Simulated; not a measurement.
# C2H7InZn: a spread of methods and bases

Aim: run C2H7InZn under a spread of inputs, and see what each costs and gives.

Program: an electronic-structure code, Gaussian basis. Level of theory: the settings change from run to run. These are calculated values, not measurements.

**1. The relaxed structure**

An earlier PBE0-D4 in a triple-zeta def2 set relaxation fixed the geometry. In takes a core potential in def2 sets; no spin-orbit term is included.

SMILES `[CH3][Zn][CH2][InH2]`, 11 atoms, charge 0, spin multiplicity 1.

Atoms are counted from 1 here; the program's logs count them from 0.

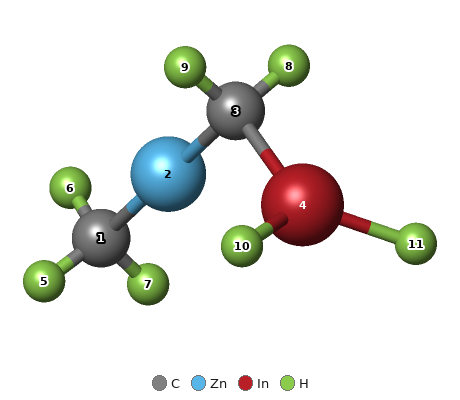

The geometry (carbon grey, zinc blue, indium red, hydrogen green); atoms are numbered from 1 in the order of the file.

**2. B97M-V/ANO-RCC-VTZP**

Options: high accuracy, the search for lower states set to off.

Input file in.yaml:

```yaml
crystal:
  periodic: [false, false, false]
  atoms:
    - {symbol: C, position_ang: [-0.951029, 2.404602, -0.285289]}
    - {symbol: Zn, position_ang: [0.128591, 0.791935, -0.239344]}
    - {symbol: C, position_ang: [1.196623, -0.824516, -0.188874]}
    - {symbol: In, position_ang: [0.148722, -2.518394, 0.578006]}
    - {symbol: H, position_ang: [-1.260140, 2.697859, 0.721427]}
    - {symbol: H, position_ang: [-0.394543, 3.237949, -0.721515]}
    - {symbol: H, position_ang: [-1.854113, 2.254707, -0.882788]}
    - {symbol: H, position_ang: [1.526604, -1.036564, -1.210741]}
    - {symbol: H, position_ang: [2.070906, -0.625980, 0.439015]}
    - {symbol: H, position_ang: [0.151511, -2.847912, 2.277853]}
    - {symbol: H, position_ang: [-0.763143, -3.533676, -0.487751]}
basis:
  gaussian: {orbitals: ANO-RCC-VTZP}
hamiltonian: {xc: {name: B97M-V}}
accuracy: high
scf: {lower_state_search: off}
output: {forces: true}
```

The run is started by

```sh
> dft run in.yaml --threads 4 --pin off --events-out ev --progress --plain --max-ram 10444MiB
```

What it wrote, shortened:

```text
Functional definition: B97M-V
  name "B97M-V"
  cite "Mardirossian & Head-Gordon, J. Chem. Phys. 142, 074111 (2015) doi:10.1063/1.4907719"
  cite "Becke, J. Chem. Phys. 107, 8554 (1997) doi:10.1063/1.475007"
  cite "Vydrov & Van Voorhis, J. Chem. Phys. 133, 244103 (2010) doi:10.1063/1.3521275"
  # Of w^i u^j: cxij and so on, Table III.
[...]
  gx(w, u) = cx00 + cx01*u + cx02*u^2 + (cx10 + cx11*u)*w
  gss(w, u) = css00 + css02*u^2 + css10*w + (css32*w^3 + css42*w^4)*u^2
  gos(w, u) = cos00 + cos01*u + cos03*u^3 + cos10*w + cos32*w^3*u^2
[...]
      + integral(e_c_pw_mod_opposite_spin*gos(b97_w_opposite, b97_u_opposite)) + vv10(b, c)
[...]
5451 factors; integrals over basis functions are off by at most 4.8e-9 eV
[...]
mean field -211046.03797332 eV, -7755.7988433772 hartree, gradient 3.9e-8 eV, S^2 0.000000; 0 other end points of the search recorded, 0 dependent functions left out
[...]
reference -211046.03798976 eV, -7755.7988439814 hartree; 49, 49 occupied and 236, 236 virtual orbitals, 5451 factors
Total energy: -211046.03798976 eV, -7755.7988439814 hartree
Relativity: scalar
Atom 0 at    -0.951029     2.404602    -0.285289 Å, force     0.047939    -0.071663     0.001939 eV/Å
Atom 1 at     0.128591     0.791935    -0.239344 Å, force     0.016785     0.007400    -0.007363 eV/Å
Atom 2 at     1.196623    -0.824516    -0.188874 Å, force     0.063292     0.301666    -0.096061 eV/Å
Atom 3 at     0.148722    -2.518394     0.578006 Å, force     0.050120     0.023565    -0.022288 eV/Å
Atom 4 at    -1.260140     2.697859     0.721427 Å, force     0.043576    -0.036715    -0.168117 eV/Å
Atom 5 at    -0.394543     3.237949    -0.721515 Å, force    -0.101440    -0.130228     0.073574 eV/Å
Atom 6 at    -1.854113     2.254707    -0.882788 Å, force     0.142327     0.037308     0.099137 eV/Å
Atom 7 at     1.526604    -1.036564    -1.210741 Å, force    -0.018563     0.059032     0.127418 eV/Å
Atom 8 at     2.070906    -0.625980     0.439015 Å, force    -0.095490     0.001129    -0.104871 eV/Å
Atom 9 at     0.151511    -2.847912     2.277853 Å, force    -0.005202    -0.043875     0.257335 eV/Å
Atom 10 at    -0.763143    -3.533676    -0.487751 Å, force    -0.143343    -0.147620    -0.160703 eV/Å
Dipole moment:     0.138963     0.192472    -0.093623 e Å
Checks for a lower state left out: stability, starts, cluster_reference, orbital_swaps, neighbouring_geometries, increment
```

Wall time 5.6 min (4 threads of Arm Neoverse V2, shared host); peak memory 2.7 GiB.

Largest force 0.323 eV/Å, dipole 1.23 D.

**3. PBEsol/def2-mTZVP**

Options: unrestricted orbitals.

Changes to in.yaml since step 2:

```diff
@@ -15,6 +15,4 @@
 basis:
-  gaussian: {orbitals: ANO-RCC-VTZP}
-hamiltonian: {xc: {name: B97M-V}}
-accuracy: high
-scf: {lower_state_search: off}
-output: {forces: true}
+  gaussian: {orbitals: def2-mTZVP}
+magnetization: {spin_polarized: true, initial_magnetization: 0}
+hamiltonian: {xc: {name: PBEsol}}
```

The command is unchanged.

What it wrote:

```text
Functional definition: PBEsol
  name "PBEsol"
  cite "Perdew et al., Phys. Rev. Lett. 100, 136406 (2008) doi:10.1103/PhysRevLett.100.136406"
  cite "Perdew, Burke & Ernzerhof, Phys. Rev. Lett. 77, 3865 (1996) doi:10.1103/PhysRevLett.77.3865"
  parent pbesol
  exchange = pbesol_x
  correlation = pbesol_c
1418 factors; their error is unknown
mean field evaluation 1: about -55692.1772 eV, gradient 8.3e1 eV
mean field evaluation 2: about -55616.8346 eV, gradient 1.5e2 eV
mean field evaluation 4: about -55716.7798 eV, gradient 9.4e0 eV
mean field evaluation 8: about -55717.2823 eV, gradient 9.1e-2 eV
mean field evaluation 16: about -55717.2347 eV, gradient 1.6e-4 eV
mean field -55717.23469610 eV, -2047.5706085837 hartree, gradient 2.4e-5 eV, S^2 0.000000; 0 other end points of the search recorded, 0 dependent functions left out
reference -55717.23476352 eV, -2047.5706110613 hartree; 35, 35 occupied and 93, 93 virtual orbitals, 1418 factors
Total energy: -55717.23476352 eV, -2047.5706110613 hartree
```

Wall time 2.2 s (4 threads of Arm Neoverse V2, shared host).

⟨S²⟩ 0.000.

**4. BLYP/def2-SVP**

This run has charge +1, multiplicity 2.

Changes to in.yaml since step 3:

```diff
@@ -15,4 +15,6 @@
 basis:
-  gaussian: {orbitals: def2-mTZVP}
-magnetization: {spin_polarized: true, initial_magnetization: 0}
-hamiltonian: {xc: {name: PBEsol}}
+  gaussian: {orbitals: def2-SVP}
+total_charge: 1
+magnetization: {spin_polarized: true, initial_magnetization: 1}
+hamiltonian: {xc: {name: BLYP}}
+output: {forces: true}
```

Same command.

What it wrote, shortened:

```text
Functional definition: BLYP
  name "BLYP"
  cite "Becke, Phys. Rev. A 38, 3098 (1988) doi:10.1103/PhysRevA.38.3098"
  cite "Lee, Yang & Parr, Phys. Rev. B 37, 785 (1988) doi:10.1103/PhysRevB.37.785"
[...]
1396 factors; their error is unknown
[...]
mean field -55763.01877644 eV, -2049.2531425026 hartree, gradient 2.1e-5 eV, S^2 0.754067; 4 other end points of the search recorded, 0 dependent functions left out
[...]
reference -55763.01921190 eV, -2049.2531585052 hartree; 35, 34 occupied and 85, 86 virtual orbitals, 1396 factors
Total energy: -55763.01921190 eV, -2049.2531585052 hartree
Atom 0 at    -0.951029     2.404602    -0.285289 Å, force    -0.431653     1.025597    -0.112087 eV/Å
Atom 1 at     0.128591     0.791935    -0.239344 Å, force    -0.567791     0.089682     0.165086 eV/Å
Atom 2 at     1.196623    -0.824516    -0.188874 Å, force     0.799093     0.566273    -0.403767 eV/Å
Atom 3 at     0.148722    -2.518394     0.578006 Å, force    -1.218684    -1.478281     0.767834 eV/Å
Atom 4 at    -1.260140     2.697859     0.721427 Å, force     0.078168    -0.181923     0.689672 eV/Å
Atom 5 at    -0.394543     3.237949    -0.721515 Å, force     0.530953     0.214367    -0.255026 eV/Å
Atom 6 at    -1.854113     2.254707    -0.882788 Å, force    -0.329781    -0.491824    -0.413304 eV/Å
Atom 7 at     1.526604    -1.036564    -1.210741 Å, force     0.266122    -0.132062    -0.492783 eV/Å
Atom 8 at     2.070906    -0.625980     0.439015 Å, force     0.512649     0.054954     0.255232 eV/Å
Atom 9 at     0.151511    -2.847912     2.277853 Å, force     0.299139     0.255582     0.257998 eV/Å
Atom 10 at    -0.763143    -3.533676    -0.487751 Å, force     0.061785     0.077634    -0.458854 eV/Å
Dipole moment:     0.113840     0.643553    -0.197417 e Å
```

It took 4.5 s on 4 threads of Arm Neoverse V2, shared host.

Largest force 2.064 eV/Å, ⟨S²⟩ 0.754.

**5. B97/def2-SVPD**

Options: charge -1, multiplicity 2, high accuracy.

Changes to in.yaml since step 4:

```diff
@@ -15,6 +15,6 @@
 basis:
-  gaussian: {orbitals: def2-SVP}
-total_charge: 1
+  gaussian: {orbitals: def2-SVPD}
+total_charge: -1
 magnetization: {spin_polarized: true, initial_magnetization: 1}
-hamiltonian: {xc: {name: BLYP}}
-output: {forces: true}
+hamiltonian: {xc: {name: B97}}
+accuracy: high
```

Launched as before.

What it wrote, shortened:

```text
Functional definition: B97
  name "B97"
  cite "Becke, J. Chem. Phys. 107, 8554 (1997) doi:10.1063/1.475007"
[...]
      + integral(e_c_pw_opposite_spin*poly(b97_u_opposite, cos0, cos1, cos2))
3450 factors; integrals over basis functions are off by at most 4.4e-9 eV
[...]
mean field -55770.04366640 eV, -2049.5113024467 hartree, gradient 4.0e-8 eV, S^2 0.751925; 7 other end points of the search recorded, 0 dependent functions left out
reference -55770.04367154 eV, -2049.5113026359 hartree; 36, 35 occupied and 126, 127 virtual orbitals, 3450 factors
Total energy: -55770.04367154 eV, -2049.5113026359 hartree
```

Wall time 65 s (4 threads of Arm Neoverse V2, shared host); peak memory 2 GiB.

⟨S²⟩ 0.752.

**6. B97M-V/def2-TZVP**

This run has atoms shaken by 0.08 Å.

Input file in.yaml:

```yaml
crystal:
  periodic: [false, false, false]
  atoms:
    - {symbol: C, position_ang: [-1.086588, 2.506296, -0.226340]}
    - {symbol: Zn, position_ang: [-0.046987, 0.843645, -0.231926]}
    - {symbol: C, position_ang: [1.254764, -0.881339, -0.275143]}
    - {symbol: In, position_ang: [0.125501, -2.398629, 0.517137]}
    - {symbol: H, position_ang: [-1.286885, 2.580822, 0.726446]}
    - {symbol: H, position_ang: [-0.290838, 3.430529, -0.898842]}
    - {symbol: H, position_ang: [-1.820733, 2.351822, -0.675721]}
    - {symbol: H, position_ang: [1.529192, -1.076909, -1.115162]}
    - {symbol: H, position_ang: [2.026410, -0.653550, 0.542629]}
    - {symbol: H, position_ang: [0.075047, -2.744709, 2.321213]}
    - {symbol: H, position_ang: [-0.638090, -3.549690, -0.387114]}
basis:
  gaussian: {orbitals: def2-TZVP}
hamiltonian: {xc: {name: B97M-V}}
```

The command is unchanged.

What it wrote, shortened:

```text
Functional definition: B97M-V
  name "B97M-V"
  cite "Mardirossian & Head-Gordon, J. Chem. Phys. 142, 074111 (2015) doi:10.1063/1.4907719"
  cite "Becke, J. Chem. Phys. 107, 8554 (1997) doi:10.1063/1.475007"
  cite "Vydrov & Van Voorhis, J. Chem. Phys. 133, 244103 (2010) doi:10.1063/1.3521275"
  # Of w^i u^j: cxij and so on, Table III.
[...]
  gx(w, u) = cx00 + cx01*u + cx02*u^2 + (cx10 + cx11*u)*w
  gss(w, u) = css00 + css02*u^2 + css10*w + (css32*w^3 + css42*w^4)*u^2
  gos(w, u) = cos00 + cos01*u + cos03*u^3 + cos10*w + cos32*w^3*u^2
[...]
      + integral(e_c_pw_mod_opposite_spin*gos(b97_w_opposite, b97_u_opposite)) + vv10(b, c)
1516 factors; their error is unknown
[...]
mean field -55768.42739199 eV, -2049.4519054580 hartree, gradient 4.1e-5 eV, S^2 0.000000; 0 other end points of the search recorded, 0 dependent functions left out
reference -55768.42749012 eV, -2049.4519090640 hartree; 35, 35 occupied and 167, 167 virtual orbitals, 1516 factors
Total energy: -55768.42749012 eV, -2049.4519090640 hartree
```

It took 9.5 s on 4 threads of Arm Neoverse V2, shared host; peak memory 0.39 GiB.

[end of part 1 of 2]
